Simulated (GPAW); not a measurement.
# Momentum dependence of losses in BAs

BAs in the cubic space group F4̄3m, with a = 4.777 Å. GPAW computed the loss function with LDA in the random-phase approximation, with local fields, on 12 × 12 × 12 k-points and with Lorentzian lines of 0.30 eV full width. Each curve belongs to one momentum that the fast electron hands over, and is widened by a Gaussian of 0.8 eV, much as a spectrometer would do.

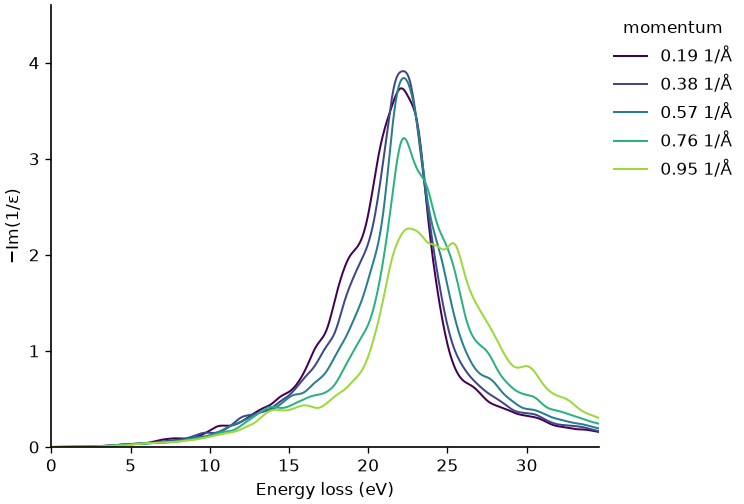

```
momentum (1/Å)  highest point (eV)  its height
          0.19                22.1        3.73
          0.38                22.2        3.91
          0.57                22.2        3.84
          0.76                22.2        3.22
          0.95                22.6        2.27
```

The highest point hardly moves, staying within 0.5 eV, while its height goes from 3.73 to 2.27. The momentum points along a body diagonal of the cube.

Small ripples in the curves can come from the mesh.

Measured cost of this study's runs, whether or not they are used above (GPAW, LDA, BAs, 2 atoms, cutoff 500 eV), all on 1 thread of Arm Neoverse V1, shared host:

| run | k-mesh | local-field cutoff | wall time |
| --- | --- | --- | --- |
| SCF | 8×8×8 | – | 4.6 s |
| states at fixed density | 12×12×12 | – | 39 s |
| loss spectrum | 12×12×12 | 50 eV | 36 s |

Each time is that of one step. Some steps read the files of earlier runs, which need not all be listed here.
